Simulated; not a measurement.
# Run report: AlNi$_{3}$, single-point calculation

AlNi$_{3}$ (P2/m, 4 atoms in the cell), computed with DFT PBEsol, scalar-relativistic, plane waves, PAW, PAW set soft_1, spin-polarised.

The structure derives from a Materials Project entry. Figures and captions count atoms from 1; the log counts them from 0 in places.

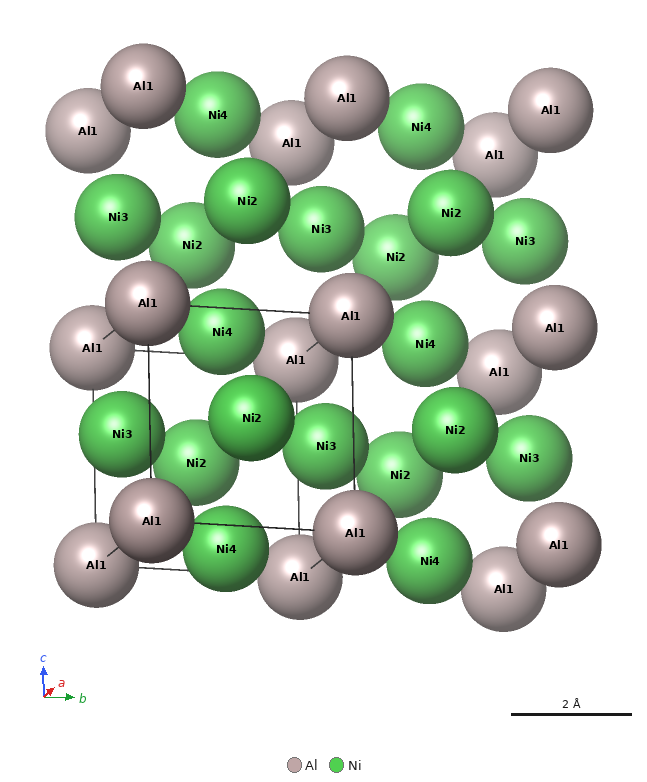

**Figure 1.** The structure as given in the input (spheres-only view of the cell of the calculation, repeated 1 × 2 × 2, seen at an oblique angle; atoms are numbered from 1 in the order of the input).

## The input
```yaml
crystal:
  lattice:
    - [3.5190310892, 0.0, -0.1289724894]
    - [0.0, 3.5190310892, 0.0]
    - [-0.1289724894, 0.0, 3.776976068]
  atoms:
    - { symbol: Al, position: [0.0, 0.0, 0.0] }
    - { symbol: Ni, position: [0.0, 0.5, 0.5], spin: 0.28 }
    - { symbol: Ni, position: [0.5, 0.0, 0.5], spin: 0.28 }
    - { symbol: Ni, position: [0.5, 0.5, 0.0], spin: 0.28 }
basis:
  ecutwfc: 520.0
kpoints:
  mp_grid: { grid: [12, 12, 12] }
hamiltonian:
  xc: pbesol
  pseudopotentials: { kind: paw, paw: { folder: soft_1 } }
scf:
  occupations: { method: gaussian, width: 0.15 }
output:
  forces: true
  stress: true
  eigenvalues: true
  populations: true
magnetization:
  spin_polarized: true
```

Hardware: 4 threads of Arm Neoverse V2, 24 GiB of memory available, shared host.

Run as:
```bash
dft run input.yaml --threads 4 --pin off --max-ram 8192MiB --backend cpu --events-out ev --progress --plain --runs-dir out
```

## What the program printed
```
Warning: [file] the record states the generating functional pbe (its physics header spells it `PBE`), which answers neither for hamiltonian.xc's functional nor for the pbesol family's — results may be inconsistent (PPs are generated against a specific XC)
Warning: [file] the record states the generating functional pbe (its physics header spells it `PBE`), which answers neither for hamiltonian.xc's functional nor for the pbesol family's — results may be inconsistent (PPs are generated against a specific XC)
Engine: dft, aarch64-unknown-linux-gnu
Pseudopotentials: kind: paw
Pseudopotential: Al, paw, valence charge 3, recommended cutoff 420 eV (normal), [file]
Pseudopotential: Ni, paw, valence charge 18, recommended cutoff 420 eV (normal), [file]
Functional definition: PBEsol
  exchange = pbesol_x
  correlation = pbesol_c
Crystal: 4 atoms, lattice volume = 46.714 Å³
Basis set: ecut = 520 eV, 1271 PW (Γ), exchange–correlation on 54×54×60 points (8 copies of the dense FFT grid, shifted against one another)
Bands: 35, of which v1, the nominal top of the filled ones, is band 29 counted from 1 (28 counted from 0)
Symmetry: 4 space group operations
Space group: P2/m (ITA 10), of the structure as read, at distance tolerance 3.6e-5 Å
Magnetic group: BNS 10.42 (UNI 49), of the structure as read, at distance tolerance 3.6e-5 Å
k-points: 518 of 1728
Non-local potential: Al, projectors of the file, l = 0: 2, l = 1: 2, l = 2: 1
Non-local potential: Ni, projectors of the file, l = 0: 3, l = 1: 2, l = 2: 3, l = 3: 1
PAW form: soft (Blöchl's): semilocal exchange-correlation on the pseudo side does not see the compensation charge
PAW frozen core: Al, regenerated for the run's functional, and the local potential with it (the file was generated under x = pbe(κ = 0.804, μ = 0.2195149727645171), c = pbe(β = 0.06672455060314922))
PAW frozen core: Ni, regenerated for the run's functional, and the local potential with it (the file was generated under x = pbe(κ = 0.804, μ = 0.2195149727645171), c = pbe(β = 0.06672455060314922))
PAW one-centre angular grid: Al, 110 points (default); XC on 64 Gauss nodes
PAW one-centre angular grid: Ni, 590 points (default); XC on 64 Gauss nodes
Initial density: superposition of atomic densities (chi_scale 0.1, normalization cell)
Starting moments: Σ|m| = 0.84 μB on 3 of 4 sites
Initial wavefunctions: pseudopotential atomic-orbital guess
Functional: x = pbesol(κ = 0.804, μ = 0.12345679012345678), c = pbesol(β = 0.046)
SCF iter   1: F=—  HF=-17938.648892 eV  |F-HF|=—  |Δ(HF+E_count)|=         —  Δρ=4.62e-2 (↑3.96e-2 ↓4.62e-2)  dr2=1.81e0  dr2_m=1.03e-2  M=0.726 μB ∫|m|=0.827 μB  β_m=0.30  ethr=3.10e-3  ⟨swp⟩=5.1  Hψ=128616  notcnv=0
Mixer restart at iter 1: flushing history
preconditioner: auto → Kerker (q_TF=auto, 2.820 Å⁻¹)  [metal: Δε(μ)=0.000 eV  Ē_g=6.784 eV  σ=0.150 eV  W_gap=0.00  n_scr=18 (ndim 8)  ℏωp=31.2 eV  f_vac=0.000  D(μ)=4.44/eV (n_scr^D=60)]
spin=Collinear: Kerker preconditioning applied to the charge; magnetization (m = ρ↑ − ρ↓) channel mixes plain (no charge-response kernel on spin).
SCF iter   2: F=—  HF=-17938.393903 eV  |F-HF|=—  |Δ(HF+E_count)|=   2.55e-1  Δρ=1.41e-2 (↑1.28e-2 ↓1.41e-2)  dr2=2.91e-1  dr2_m=8.22e-3  M=0.743 μB ∫|m|=0.850 μB  β_m=0.30  ethr=3.10e-3  ⟨swp⟩=3.2  Hψ=64885  notcnv=0  defer=1363
SCF iter   3: F=—  HF=-17939.361295 eV  |F-HF|=—  |Δ(HF+E_count)|=   9.67e-1  Δρ=1.25e-2 (↑1.17e-2 ↓1.25e-2)  dr2=3.19e-1  dr2_m=3.08e-3  M=0.711 μB ∫|m|=0.826 μB  β_m=0.65  ethr=5.10e-4  ⟨swp⟩=2.9  Hψ=56436  notcnv=0  defer=1363
SCF iter   4: F=—  HF=-17940.939510 eV  |F-HF|=—  |Δ(HF+E_count)|=    1.58e0  Δρ=2.40e-2 (↑1.54e-2 ↓2.40e-2)  dr2=6.68e-1  dr2_m=9.14e-3  M=0.569 μB ∫|m|=0.700 μB  β_m=0.31  ethr=5.10e-4  ⟨swp⟩=2.2  Hψ=59790  notcnv=0  defer=1352
SCF iter   5: F=—  HF=-17940.886808 eV  |F-HF|=—  |Δ(HF+E_count)|=   5.27e-2  Δρ=7.58e-3 (↑6.46e-3 ↓7.58e-3)  dr2=8.51e-2  dr2_m=5.49e-4  M=0.582 μB ∫|m|=0.700 μB  β_m=0.60  ethr=5.10e-4  ⟨swp⟩=2.0  Hψ=58908  notcnv=0  defer=1422
SCF iter   6: F=—  HF=-17941.039455 eV  |F-HF|=—  |Δ(HF+E_count)|=   1.53e-1  Δρ=6.85e-3 (↑6.40e-3 ↓6.85e-3)  dr2=4.10e-2  dr2_m=6.73e-5  M=0.483 μB ∫|m|=0.599 μB  β_m=0.60  ethr=1.49e-4  ⟨swp⟩=2.0  Hψ=61538  notcnv=0  defer=1425
SCF iter   7: F=—  HF=-17941.036599 eV  |F-HF|=—  |Δ(HF+E_count)|=   2.86e-3  Δρ=4.12e-3 (↑3.47e-3 ↓4.12e-3)  dr2=1.38e-2  dr2_m=7.20e-5  M=0.494 μB ∫|m|=0.610 μB  β_m=0.68  ethr=7.20e-5  ⟨swp⟩=2.3  Hψ=61906  notcnv=0  defer=1421
SCF iter   8: F=—  HF=-17941.048974 eV  |F-HF|=—  |Δ(HF+E_count)|=   1.24e-2  Δρ=9.06e-4 (↑6.98e-4 ↓9.06e-4)  dr2=8.88e-4  dr2_m=6.38e-6  M=0.510 μB ∫|m|=0.628 μB  β_m=0.78  ethr=2.43e-5  ⟨swp⟩=2.0  Hψ=54158  notcnv=0  defer=1423
SCF iter   9: F=—  HF=-17941.049966 eV  |F-HF|=—  |Δ(HF+E_count)|=   9.92e-4  Δρ=6.18e-4 (↑3.19e-4 ↓6.18e-4)  dr2=3.39e-4  dr2_m=1.19e-5  M=0.512 μB ∫|m|=0.631 μB  β_m=0.89  ethr=1.56e-6  ⟨swp⟩=2.0  Hψ=49023  notcnv=0  defer=1423
SCF iter  10: F=—  HF=-17941.050318 eV  |F-HF|=—  |Δ(HF+E_count)|=   3.51e-4  Δρ=4.56e-4 (↑1.94e-4 ↓4.56e-4)  dr2=1.27e-4  dr2_m=9.45e-6  M=0.516 μB ∫|m|=0.634 μB  β_m=0.94  ethr=5.95e-7  ⟨swp⟩=2.0  Hψ=50379  notcnv=0  defer=1424
SCF iter  11: F=—  HF=-17941.050337 eV  |F-HF|=—  |Δ(HF+E_count)|=   1.92e-5  Δρ=3.34e-4 (↑1.84e-4 ↓3.34e-4)  dr2=7.09e-5  dr2_m=5.28e-6  M=0.517 μB ∫|m|=0.636 μB  β_m=0.78  ethr=2.23e-7  ⟨swp⟩=2.0  Hψ=49365  notcnv=0  defer=1424
SCF iter  12: F=—  HF=-17941.050334 eV  |F-HF|=—  |Δ(HF+E_count)|=   3.22e-6  Δρ=1.22e-4 (↑1.22e-4 ↓8.78e-5)  dr2=1.58e-5  dr2_m=1.63e-7  M=0.519 μB ∫|m|=0.639 μB  β_m=0.89  ethr=1.24e-7  ⟨swp⟩=2.0  Hψ=52506  notcnv=0  defer=1424
SCF iter  13: F=—  HF=-17941.050336 eV  |F-HF|=—  |Δ(HF+E_count)|=   2.19e-6  Δρ=1.03e-4 (↑4.28e-5 ↓1.03e-4)  dr2=5.77e-6  dr2_m=4.16e-7  M=0.519 μB ∫|m|=0.639 μB  β_m=0.82  ethr=2.78e-8  ⟨swp⟩=2.0  Hψ=53666  notcnv=0  defer=1424
SCF iter  14: F=—  HF=-17941.050336 eV  |F-HF|=—  |Δ(HF+E_count)|=   2.49e-7  Δρ=5.59e-5 (↑3.32e-5 ↓5.59e-5)  dr2=2.46e-6  dr2_m=8.25e-8  M=0.519 μB ∫|m|=0.639 μB  β_m=0.91  ethr=1.01e-8  ⟨swp⟩=2.1  Hψ=48156  notcnv=0  defer=1424
SCF iter  15: F=—  HF=-17941.050336 eV  |F-HF|=—  |Δ(HF+E_count)|=   7.14e-9  Δρ=4.09e-5 (↑2.18e-5 ↓4.09e-5)  dr2=1.10e-6  dr2_m=4.23e-8  M=0.519 μB ∫|m|=0.639 μB  β_m=0.96  ethr=4.32e-9  ⟨swp⟩=2.3  Hψ=46485  notcnv=0  defer=1424
SCF iter  16: F=—  HF=-17941.050336 eV  |F-HF|=—  |Δ(HF+E_count)|=   1.01e-7  Δρ=3.45e-6 (↑2.62e-6 ↓3.45e-6)  dr2=8.00e-9  dr2_m=7.49e-10  M=0.519 μB ∫|m|=0.640 μB  β_m=0.98  ethr=1.94e-9  ⟨swp⟩=2.0  Hψ=49085  notcnv=0  defer=1424
SCF iter  17: F=—  HF=-17941.050336 eV  |F-HF|=—  |Δ(HF+E_count)|=   1.16e-8  Δρ=7.69e-6 (↑7.69e-6 ↓7.46e-6)  dr2=6.90e-8  dr2_m=4.21e-10  M=0.519 μB ∫|m|=0.640 μB  β_m=0.98  ethr=1.40e-11  ⟨swp⟩=2.0  Hψ=65910  notcnv=0  defer=1424
SCF iter  18: F=-17941.050336 eV  HF=-17941.050336 eV  |F-HF|=4.69e-9  |Δ(HF+E_count)|=   8.64e-9  Δρ=2.33e-6 (↑1.54e-6 ↓2.33e-6)  dr2=5.21e-9  dr2_m=8.51e-11  M=0.519 μB ∫|m|=0.640 μB  ethr=1.40e-11  ⟨swp⟩=6.7  Hψ=155026  notcnv=0
SCF 1 converged in 18 iterations: F = -17941.050336 eV  dr2 = 5.21e-9
  greatest PAW one-centre occupation: 1.001 electrons in one spin orbital (limit 2), on the Ni atom at site 3 (counted from 0), in its partial waves of l = 1
```

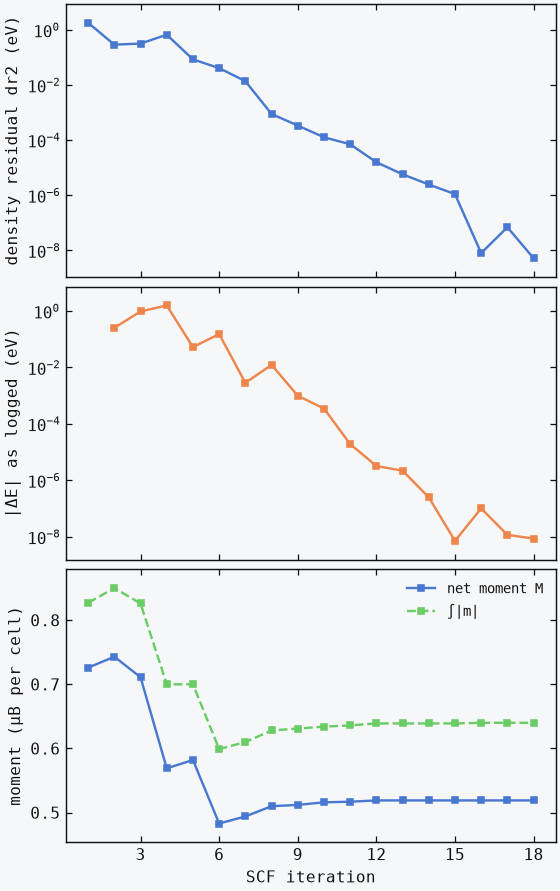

**Figure 2.** Convergence of the self-consistent field: density residual dr2, size of the energy change and magnetic moment against the SCF iteration. The residual falls unevenly and jumps up by a factor of two or more 2 times on the way down. The net moment goes from 0.7 to 0.5 μB per cell.

```
SCF converged after 18 iterations
Magnetization: 0.5193 μB (28.7597 up, 28.2403 down)
Absolute magnetization: 0.6400 μB (∫|ρ↑−ρ↓|, with the PAW one-centre terms)
Spin contamination: 0.0099 ħ² per cell (⟨S²⟩ above its minimum at these occupations)
Per-site moments (μB) at R_I (Å): [(-0.010721970393026877, 1.0267810581555095), (0.1975375033060606, 1.0267810581555095), (0.19678297121671115, 1.0267810581555095), (0.1803349793341758, 1.0267810581555095)]
Free energy (F): -17941.050336 eV
Harris-Foulkes:  -17941.050336 eV  (|F-HF|=4.69e-9)
Internal energy: -17941.002992 eV  (E = F + TS)
E sigma→0 (E₀):  -17941.026664 eV
Entropy (-TS):   -0.047343 eV (-11.836 meV/atom)
Fermi energy:    14.836682 eV
--- Per-component energies (eV) ---
  E_band       = -979.960698
  E_kinetic    = 1045.679042
  E_local      = -10080.738475  (includes V_loc(G=0)·N_el)
  E_nonlocal   = -334.332080
  E_hartree    = 5327.586466
  E_xc         = -374.678274
  E_vxc        = -466.452973  (∫ρ·V_xc dr)
  E_paw        = -5325.382324  (= ΣΔE_a)
  E_vpaw       = -1799.295616  (= ΣTr[D̂ρ^β])
  E_aug_tail   = 0.001204  (compensation charges beyond the density's cutoff)
  E_ewald      = -8199.749559
  E_core_change = 0.611007  (= ΣΔE_core)
  E_smearing   = -0.047343  (= −TS)
  E_closure    = -0.000000  (closes the sum)
  Σ components = -17941.050336   (vs F -17941.050336, Δ=0.00e0)
--- Forces (eV/Å), atoms counted from 1 ---
  atom   1  Al     0.00000000     0.00000000    -0.00000000
  atom   2  Ni     0.00000000     0.00000000     0.00000000
  atom   3  Ni     0.00000000     0.00000000     0.00000000
  atom   4  Ni     0.00000000     0.00000000    -0.00000000
  max |Σ_I F_I| component: 2.54e-29 eV/Å
--- Stress (GPa, compression-positive) ---
       -8.442717      -0.000000       6.976362
       -0.000000      -9.778974       0.000000
        6.976362       0.000000     -15.383386
  P = ⅓ Tr σ = -11.2017 GPa (-112.017 kbar)
--- Band table (eV; the first three rows and the last of 1036) ---
  k-point 0 ↑: bands = ["-87.8693", "-87.8310", "-87.8098", "-48.4744", "-48.4493", "-48.4467", "-48.3925", "-48.3908", "-48.3467", "-48.3313", "-48.3005", "-48.2907", "5.0606", "10.6948", "11.3084", "11.4310", "11.6944", "11.7195", "11.7875", "13.3142", "13.6221", "13.7497", "14.1848", "14.4975", "14.5901", "14.7304", "14.7577", "14.7909", "14.9969", "16.1410", "16.1835", "20.3907", "21.6639", "22.1904", "25.2169"]
  k-point 1 ↑: bands = ["-87.8691", "-87.8312", "-87.8098", "-48.4726", "-48.4485", "-48.4457", "-48.3928", "-48.3916", "-48.3468", "-48.3334", "-48.3007", "-48.2910", "5.1359", "10.6962", "11.2525", "11.4757", "11.7126", "11.7368", "11.8001", "13.3001", "13.5831", "13.7097", "14.1065", "14.4756", "14.5138", "14.5659", "14.5946", "14.6891", "14.9966", "16.3736", "16.4065", "20.8393", "21.6523", "22.2283", "24.9041"]
  k-point 2 ↑: bands = ["-87.8686", "-87.8317", "-87.8098", "-48.4673", "-48.4464", "-48.4428", "-48.3939", "-48.3938", "-48.3469", "-48.3393", "-48.3013", "-48.2918", "5.3601", "10.6007", "11.1450", "11.6050", "11.7651", "11.7875", "11.8360", "13.2609", "13.4605", "13.5908", "13.7864", "14.2000", "14.3459", "14.3537", "14.4634", "14.5624", "14.9965", "16.9151", "16.9327", "21.6164", "21.7879", "22.4850", "24.1742"]
  k-point 517 ↓: bands = ["-87.6422", "-87.5819", "-87.5743", "-48.2555", "-48.2519", "-48.2222", "-48.1981", "-48.1380", "-48.1225", "-48.0763", "-48.0703", "-48.0194", "9.4121", "11.0616", "11.1818", "11.2836", "12.6066", "12.7177", "12.9063", "12.9770", "13.1913", "13.3620", "13.6143", "13.7731", "13.8949", "13.9544", "14.1784", "14.7106", "14.7624", "14.9468", "15.0113", "18.0586", "18.3110", "19.0895", "19.2920"]
--- Löwdin populations: 4 sites ---
  site symbol       q [e]    m [muB]
     0     Al      3.5470    -0.0291
     1     Ni     17.6217     0.1950
     2     Ni     17.6217     0.1941
     3     Ni     17.6198     0.1775
  spilling = 0.010349 (of n_electrons = 57.000000)
```

## File populations.tsv
```
# site	symbol	l	j	q_up	q_dn
# orbitals = lowdin
# n_electrons = 57.000000
# spilling = 0.010349
0	Al	0_3S	-	0.579738	0.577790
0	Al	1_3P	-	1.179201	1.210247
1	Ni	0_3S	-	0.994591	0.994648
1	Ni	0_4S	-	0.362746	0.366571
1	Ni	1_3P	-	2.995660	2.995771
1	Ni	2_3D	-	4.555359	4.356318
2	Ni	0_3S	-	0.994446	0.994505
2	Ni	0_4S	-	0.361623	0.365428
2	Ni	1_3P	-	2.995517	2.995636
2	Ni	2_3D	-	4.556295	4.358261
3	Ni	0_3S	-	0.993513	0.993579
3	Ni	0_4S	-	0.349453	0.352686
3	Ni	1_3P	-	2.994393	2.994530
3	Ni	2_3D	-	4.561299	4.380315
```

## Results in brief

- outcome: converged
- space group (tolerance 0.01 Å): P2/m (10)
- electrons treated: 57
- free energy: −17941.0503 eV
- Fermi energy: 14.837 eV
- gap on the k-point mesh: none (metallic)
- net moment of the cell: 0.52 μB
- integrated absolute moment: 0.64 μB
- pressure: −11.20 GPa
- largest force (length of the vector): under 0.001 eV/Å
- wall time: 63 s (CPU time 4.1 min)
- peak memory: 1.6 GiB

## Remarks

The electronic state found may not be the lowest one. The program warns: the PAW datasets were made with another functional.
